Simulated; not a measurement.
# Pb₃O₄: crystal structure

Pb₃O₄, tetragonal, space group P4₂/mbc (No. 135); a = 8.899 Å and c = 6.632 Å. This is the relaxed structure, by r²SCAN.

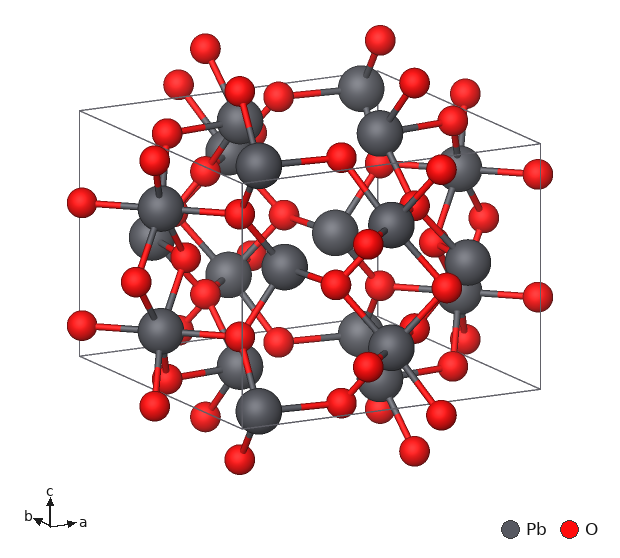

The frame is the conventional cell. Atoms beyond the cell are drawn where they complete the neighbours of those inside.

Of the 12 Pb atoms in the cell, 8 have three O neighbours, 2.23–2.33 Å away. The other 4 have six O neighbours, 2.15–2.21 Å away, at the corners of a distorted octahedron. Each O is bound to three Pb. Taken together, the bonds run through the whole crystal in three dimensions.

The conventional cell holds 4 formula units in 525.2 Å³, which makes a density of 8.67 g/cm³.

Run time: 96 s on 4 threads of Arm Neoverse V2, shared host (cell relaxation, r2SCAN, Pb3O4, 28 atoms, k-mesh 3×3×4, cutoff 500 eV).
